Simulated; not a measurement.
# H6PbCNCl3 (Pm): band gap by G0W0 on HSE06

How far does one-shot GW move the HSE06 gap of H6PbCNCl3 (Pm)?

Main program and level: unnamed code; HSE06, then G0W0 on it, plane waves, PAW.

**1. The structure**

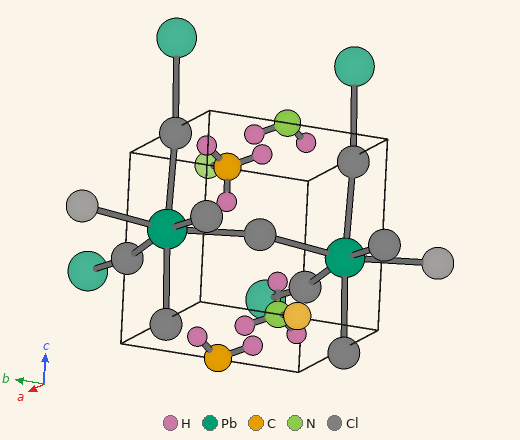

Start, viewed from a free direction; hydrogen pink, lead teal, carbon orange, nitrogen green, chlorine grey. Some periodic images of atoms are drawn too.

The cell and positions are those that the Materials Project relaxed with its own functionals (PBE, PBE+U or r2SCAN), kept fixed. Spin-orbit coupling is left out unless a step names it. The default PAW set here is soft_2. Its files were made with PBE.

**2. HSE06 levels on the mesh and at listed points**

HSE06 mixes in a quarter of exact exchange at short range.

This step: DFT, HSE06, plane waves, PAW.

Contents of input.yaml:

```yaml
crystal:
  lattice:
    - [5.752832, 0.0, 0.0]
    - [0.0, 5.764671, 0.0]
    - [-0.002604, 0.0, 5.855201]
  atoms:
    - { symbol: H, position: [0.879476, 0.5, 0.790423] }
    - { symbol: H, position: [0.813252, 0.344072, 0.047387] }
    - { symbol: H, position: [0.813252, 0.655928, 0.047387] }
    - { symbol: H, position: [0.229661, 0.354316, 0.978538] }
    - { symbol: H, position: [0.229661, 0.645684, 0.978538] }
    - { symbol: H, position: [0.170957, 0.5, 0.216412] }
    - { symbol: Pb, position: [0.473988, 0.0, 0.483874] }
    - { symbol: C, position: [0.894268, 0.5, 0.976848] }
    - { symbol: "N", position: [0.144932, 0.5, 0.040731] }
    - { symbol: Cl, position: [0.427891, 0.0, 0.975558] }
    - { symbol: Cl, position: [0.429192, 0.5, 0.520036] }
    - { symbol: Cl, position: [0.971826, 0.0, 0.43966] }
kpoints:
  mp_grid: { grid: [4, 4, 4] }
  band_path:
    path:
      - [0.0, 0.0, 0.0]
      - [0.0, 0.5, 0.0]
      - [0.0, 0.5, 0.5]
      - [0.0, 0.0, 0.5]
      - [-0.5, 0.0, 0.5]
      - [-0.5, 0.5, 0.5]
      - [-0.5, 0.5, 0.0]
      - [-0.5, 0.0, 0.0]
      - [-0.5, 0.45, 0.5]
    npoints: 1
hamiltonian:
  xc: hse06
scf:
  occupations: { method: fixed }
  n_extra_bands: 8
output:
  eigenvalues: true
```

Run with:

```console
> dft run input.yaml --threads 3 --pin off --max-ram 92160MiB --backend cuda --events-out ev --progress --plain --runs-dir out --devices 1 --max-vram 13GiB
```

Numbers of over 12 decimals in the logs are rounded to 6 here.

What it wrote:

```text
scf.n_extra_bands = 8 over 25 filled bands (N_el = 50.0): the run solves 33 bands
GPUs: using 1 of 1 available (devices: 1).
Engine: dft, x86_64-unknown-linux-gnu
Pseudopotentials: kind: paw
Pseudopotential: H, paw, valence charge 1, recommended cutoff 420 eV (normal), H.paw
Pseudopotential: Pb, paw, valence charge 14, recommended cutoff 420 eV (normal), Pb.paw
Pseudopotential: C, paw, valence charge 4, recommended cutoff 420 eV (normal), C.paw
Pseudopotential: N, paw, valence charge 5, recommended cutoff 420 eV (normal), N.paw
Pseudopotential: Cl, paw, valence charge 7, recommended cutoff 420 eV (normal), Cl.paw
Functional definition: HSE06
  parameter a = 0.25
  parameter omega = 0.11/bohr
  exchange = pbe_x - a*pbe_x_sr(omega) + a*exact_x_sr(omega)
  correlation = pbe_c
davidson cushion auto → on  (no smearing: the cushion is to keep the highest requested band from converging to the state above it; pin scf.eigensolver.cushion to override)
device memory: the entry about to start is reckoned to put 2.0 GiB on a device that reports 65.2 GiB free (of which the cap on the GPU budget leaves the run 13.0 GiB)
GPU FFT provider: cuFFT
GPU libraries: cuBLAS 13.8.2, cuFFT 12.4.0, cuSOLVER 12.3.4
Crystal: 12 atoms, lattice volume = 194.177 Å³
Basis set: ecut = 420 eV, 3807 PW (Γ)
Bands: 33, of which v1, the nominal top of the filled ones, is band 25 counted from 1 (24 counted from 0)
Symmetry: 2 space group operations
Space group: Pm (ITA 6), of the structure as read, at distance tolerance 5.8e-5 Å
k-points: 30 of 64 (time reversal used)
Non-local potential: H, projectors of the file, l = 0: 2, l = 1: 1
Non-local potential: Pb, projectors of the file, l = 0: 2, l = 1: 2, l = 2: 2, l = 3: 2
Non-local potential: C, projectors of the file, l = 0: 2, l = 1: 2, l = 2: 1
Non-local potential: N, projectors of the file, l = 0: 2, l = 1: 2, l = 2: 1
Non-local potential: Cl, projectors of the file, l = 0: 2, l = 1: 2, l = 2: 2
PAW form: soft (Blöchl's): semilocal exchange-correlation on the pseudo side does not see the compensation charge
PAW frozen core: Pb, regenerated for the run's functional, and the local potential with it (the file was generated under x = pbe(κ = 0.804, μ = 0.219515), c = pbe(β = 0.066725))
PAW frozen core: C, regenerated for the run's functional, and the local potential with it (the file was generated under x = pbe(κ = 0.804, μ = 0.219515), c = pbe(β = 0.066725))
PAW frozen core: N, regenerated for the run's functional, and the local potential with it (the file was generated under x = pbe(κ = 0.804, μ = 0.219515), c = pbe(β = 0.066725))
PAW frozen core: Cl, regenerated for the run's functional, and the local potential with it (the file was generated under x = pbe(κ = 0.804, μ = 0.219515), c = pbe(β = 0.066725))
PAW one-centre angular grid: H, 110 points (default); XC on 64 Gauss nodes
PAW one-centre angular grid: Pb, 590 points (default); XC on 64 Gauss nodes
PAW one-centre angular grid: C, 110 points (default); XC on 64 Gauss nodes
PAW one-centre angular grid: N, 110 points (default); XC on 64 Gauss nodes
PAW one-centre angular grid: Cl, 110 points (default); XC on 64 Gauss nodes
Initial density: superposition of atomic densities (neutral atoms: chi_scale 0, normalization atom), corrected by the library's trained network
Initial wavefunctions: pseudopotential atomic-orbital guess
GPU buffer pool allocated for 64000 grid points (all kernels)
GPU transforms: local potential and band sums: pruned to the plane-wave sphere, on 40×40×40
Functional: x = pbe(κ = 0.804, μ = 0.219515), c = pbe(β = 0.066725), warm-up for x = pbe(κ = 0.804, μ = 0.219515) + 0.25 (exact − pbe) at short range (hse, ω = 0.207870 Å⁻¹), c = pbe(β = 0.066725); HSE06 as pw.x's `hse` composes it (authors' and Libxc's form: `xc: wpbeh`)
SCF iter   1: F=—  HF=-15882.431688 eV  |F-HF|=—  |Δ(HF+E_count)|=         —  Δρ=1.76e-3  dr2=6.49e-3  ethr=1.77e-3  ⟨swp⟩=11.0  Hψ=5021  notcnv=0
preconditioner: auto → none  [insulator: Δε(μ)=2.588 eV  Ē_g=14.315 eV  n_scr=28 (ndim 8)  ℏωp=18.8 eV  f_vac=0.116]
SCF iter   2: F=—  HF=-15882.431704 eV  |F-HF|=—  |Δ(HF+E_count)|=   1.57e-5  Δρ=8.42e-4  dr2=1.04e-3  ethr=1.30e-5  ⟨swp⟩=5.0  Hψ=3411  notcnv=0  defer=1
SCF iter   3: F=-15882.431670 eV  HF=-15882.431572 eV  |F-HF|=9.82e-5  |Δ(HF+E_count)|=   1.32e-4  Δρ=3.16e-4  dr2=1.38e-4  ethr=2.08e-6  ⟨swp⟩=4.0  Hψ=2798  notcnv=0
SCF 1 stopped early in 3 iterations: F = -15882.431670 eV  dr2 = 1.38e-4
  greatest PAW one-centre occupation: 0.982 electrons in one spin orbital (limit 2), on the Pb atom at site 6 (counted from 0), in its partial waves of l = 2
device memory: the entry about to start is reckoned to put 2.6 GiB (of the 2.9 GiB reckoned in all, the device holds 0.3 GiB already) on a device that reports 68.6 GiB free (of which the cap on the GPU budget leaves the run 12.7 GiB)
GPU FFT provider: cuFFT
GPU libraries: cuBLAS 13.8.2, cuFFT 12.4.0, cuSOLVER 12.3.4
Initial density: handed on by an earlier stage of this run
Initial wavefunctions: those handed on with the density
GPU buffer pool allocated for 64000 grid points (all kernels)
GPU transforms: local potential and band sums: pruned to the plane-wave sphere, on 40×40×40
Functional: x = pbe(κ = 0.804, μ = 0.219515) + 0.25 (exact − pbe) at short range (hse, ω = 0.207870 Å⁻¹), c = pbe(β = 0.066725); HSE06 as pw.x's `hse` composes it (authors' and Libxc's form: `xc: wpbeh`)
Exchange kernel: α = 0.2500, screened, ω = 0.2079 Å⁻¹, Wigner–Seitz truncation, v(0) = 1046.6703 eV·Å³, q-mesh 4×4×4, nearest image of the exchange supercell L = 23.01 Å, pair-density grid 30×30×30, without the augmentation charges, whose exchange is taken in its separable form by FFT convolution over the k-point mesh (sized by the pseudopotential files, 40×40×40 at the most), smooth part of the exact exchange by density-matrix convolution in up to 9.63 GiB of GPU memory as planned if the GPU has room (build and FFT work areas not counted)
Frozen-core exchange: fock
SCF iter   1: F=—  HF=-15888.256103 eV  |F-HF|=—  |Δ(HF+E_count)|=         —  Δρ=4.68e-3  dr2=3.34e-2  ethr=2.76e-6  ⟨swp⟩=9.2  Hψ=5458  notcnv=0
preconditioner: auto → none  [insulator: Δε(μ)=3.349 eV  Ē_g=15.765 eV  n_scr=28 (ndim 8)  ℏωp=18.5 eV  f_vac=0.115]
SCF iter   2: F=—  HF=-15888.245166 eV  |F-HF|=—  |Δ(HF+E_count)|=   1.09e-2  Δρ=1.85e-3  dr2=4.77e-3  ethr=2.76e-6  ⟨swp⟩=4.4  Hψ=3563  notcnv=0
SCF iter   3: F=—  HF=-15888.254330 eV  |F-HF|=—  |Δ(HF+E_count)|=   9.16e-3  Δρ=8.46e-4  dr2=1.27e-3  ethr=2.76e-6  ⟨swp⟩=4.9  Hψ=3463  notcnv=0
iter 4 solved again at ethr=3.45e-8 eV; its pass at ethr=2.41e-6 eV (dr2=1.73e-5 eV) is discarded
SCF iter   4: F=—  HF=-15888.253914 eV  |F-HF|=—  |Δ(HF+E_count)|=   4.15e-4  Δρ=1.26e-4  dr2=2.81e-5  ethr=3.45e-8  ⟨swp⟩=4.8  Hψ=5335  notcnv=0
SCF iter   5: F=—  HF=-15888.254008 eV  |F-HF|=—  |Δ(HF+E_count)|=   9.36e-5  Δρ=6.82e-5  dr2=1.26e-5  ethr=3.35e-8  ⟨swp⟩=6.0  Hψ=3321  notcnv=0  defer=1
SCF iter   6: F=-15888.254004 eV  HF=-15888.254005 eV  |F-HF|=5.88e-7  |Δ(HF+E_count)|=   3.39e-6  Δρ=1.85e-5  dr2=1.25e-6  ethr=2.42e-8  ⟨swp⟩=4.0  Hψ=2906  notcnv=0
SCF 2 stopped early in 6 iterations: F = -15888.254004 eV  dr2 = 1.25e-6
  greatest PAW one-centre occupation: 0.983 electrons in one spin orbital (limit 2), on the Pb atom at site 6 (counted from 0), in its partial waves of l = 2
hybrid outer 1: dexx = +1.088e-2 eV, tail = 2.38e-5 eV
GPU FFT provider: cuFFT
GPU libraries: cuBLAS 13.8.2, cuFFT 12.4.0, cuSOLVER 12.3.4
GPU buffer pool allocated for 64000 grid points (all kernels)
GPU transforms: local potential and band sums: pruned to the plane-wave sphere, on 40×40×40
Exchange kernel: α = 0.2500, screened, ω = 0.2079 Å⁻¹, Wigner–Seitz truncation, v(0) = 1046.6703 eV·Å³, q-mesh 4×4×4, nearest image of the exchange supercell L = 23.01 Å, pair-density grid 30×30×30, without the augmentation charges, whose exchange is taken in its separable form by FFT convolution over the k-point mesh (sized by the pseudopotential files, 40×40×40 at the most), smooth part of the exact exchange by density-matrix convolution in up to 9.63 GiB of GPU memory as planned if the GPU has room (build and FFT work areas not counted)
Frozen-core exchange: fock
SCF iter   1: F=—  HF=-15888.253899 eV  |F-HF|=—  |Δ(HF+E_count)|=         —  Δρ=2.60e-5  dr2=1.01e-6  ethr=2.38e-7  ⟨swp⟩=4.9  Hψ=2633  notcnv=0
preconditioner: auto → none  [insulator: Δε(μ)=3.330 eV  Ē_g=15.759 eV  n_scr=28 (ndim 8)  ℏωp=18.5 eV  f_vac=0.122]
iter 2 solved again at ethr=1.05e-10 eV; its pass at ethr=1.71e-9 eV (dr2=5.25e-8 eV) is discarded
SCF iter   2: F=-15888.253899 eV  HF=-15888.253899 eV  |F-HF|=8.08e-10  |Δ(HF+E_count)|=   5.11e-8  Δρ=9.96e-6  dr2=7.93e-8  ethr=1.05e-10  ⟨swp⟩=2.3  Hψ=5696  notcnv=0
SCF 3 converged in 2 iterations: F = -15888.253899 eV  dr2 = 7.93e-8
hybrid outer 2: dexx = +2.744e-7 eV, tail = 1.76e-7 eV, Δε = 1.93e-3 eV (about 1.88e-4 eV left of the loop's levels)
the search or the solves at the SCF's close seem to have found levels that the self-consistency loop had missed (the run counts 3). By its estimate they hold under 1e-12 electrons; where the run keeps them, the occupations were computed again with them
device memory: the entry about to start is reckoned to put 0.8 GiB on a device that reports 56.9 GiB free (of which the cap on the GPU budget leaves the run 13.0 GiB)
NSCF: frozen V_eff on 9 k-points
hybrid SCF converged: 2 outer / 8 inner (+3 warm-up), last move |dexx| = 2.74e-7 eV, tail = 1.76e-7 eV
Stability not checked: this state was not tested for a lower state beside it, because the functional holds exact exchange (a hybrid, or Hartree-Fock), whose exchange loop this test does not read (fock_operator; see scf.lower_state_search)
Free energy (F): -15888.253899 eV
Frozen-core exchange: fock
Harris-Foulkes:  -15888.253899 eV  (|F-HF|=8.08e-10)
Internal energy: -15888.253899 eV  (E = F + TS)
E sigma→0 (E₀):  -15888.253899 eV
Fermi energy:    1.204554 eV
--- Per-component energies (eV) ---
  E_band       = -414.163485
  E_kinetic    = 1072.530146
  E_local      = -3123.116096  (includes V_loc(G=0)·N_el)
  E_nonlocal   = 516.538384
  E_hartree    = 1125.008692
  E_xc         = -564.047529
  E_vxc        = -560.768592  (∫ρ·V_xc dr)
  E_exx        = -110.995886  (= α·E_x^exact, valence–valence)
  E_paw        = -12645.851713  (= ΣΔE_a)
  E_vpaw       = -347.364778  (= ΣTr[D̂ρ^β])
  E_aug_tail   = -0.007331  (compensation charges beyond the density's cutoff)
  E_ewald      = -2158.270663
  E_core_change = -0.041903  (= ΣΔE_core)
  E_smearing   = -0.000000  (= −TS)
  E_closure    = -0.000000  (closes the sum)
  Σ components = -15888.253899   (vs F -15888.253899, Δ=0.00e0)
--- Band table (eV; the first three rows and the last of 30) ---
  k-point 0: bands = [... 21 lower, -1.1149, -0.9754, -0.6448, -0.6170, 6.5921, 7.6366, 7.8207, 8.2418, ... 4 higher]
  k-point 1: bands = [... 21 lower, -1.0906, -0.9444, -0.6518, -0.5802, 6.4366, 7.0619, 7.6420, 8.1626, ... 4 higher]
  k-point 2: bands = [... 21 lower, -0.9349, -0.8949, -0.6593, -0.3147, 5.2519, 7.5226, 7.7006, 8.0274, ... 4 higher]
  k-point 29: bands = [... 21 lower, -0.9568, -0.4785, -0.4636, 1.2046, 4.5346, 4.5585, 4.7809, 8.0654, ... 4 higher]
```

The job ended after 42 s (1 × NVIDIA H100 80GB HBM3 (shared by 6 runs) with 3 threads of AMD EPYC 7R13 (Zen 3), shared host; peak memory 1.7 GiB).

The column dr2 measures how far the density is from self-consistency, as an energy; F and HF (Harris–Foulkes) agree once it is small.

This step gave:

```
gap                     : 3.322 eV
valence top at          : E
conduction bottom at    : k = (-0.500, 0.450, 0.500)
least direct gap        : 3.330 eV
exact-exchange fraction : 0.25
```

Over mesh and listed points the gap is 3.322 eV, from k = (-0.500, 0.500, 0.500) to k = (-0.500, 0.450, 0.500). The least direct gap found is 3.330 eV, at k = (-0.500, 0.500, 0.500). On the 4×4×4 mesh alone the same run gives 3.330 eV, so that mesh misses an edge of HSE06: 3.330 − 3.322 = +0.008 eV.

(Part 1 of 2 ends here.)

[Paths, hosts, dates, memory and timing lines, banners, echoed tables and standing remarks are left out of the program output.]

[Logs are printed without paths, hosts, clocks, repeated set-up lines and the standing remarks that a program may print on its own settings, such as how far it seeks lower states.]

[Runs of the session that timed out or met a known fault of the program may be left out.]

[Cells called generated may have been cut or substituted from an entry of the Crystallography Open Database or the Materials Project.]

[Hosts, paths, dates, database ids (printed as entryN), source tags and the programs' standing remarks are cut or masked in the printed files.]

[Where an RPA ε∞ is given, it is that of the G0W0 mesh and is not shown converged in it. Names of k-points follow the symmetry that the program found, which can be lower than the space group named. Band edges on a path are those of the sampled points; other points can move an edge, and change direct to indirect where valleys lie close.]

[Hybrid gaps are those of their k-mesh and are not shown converged in it.]
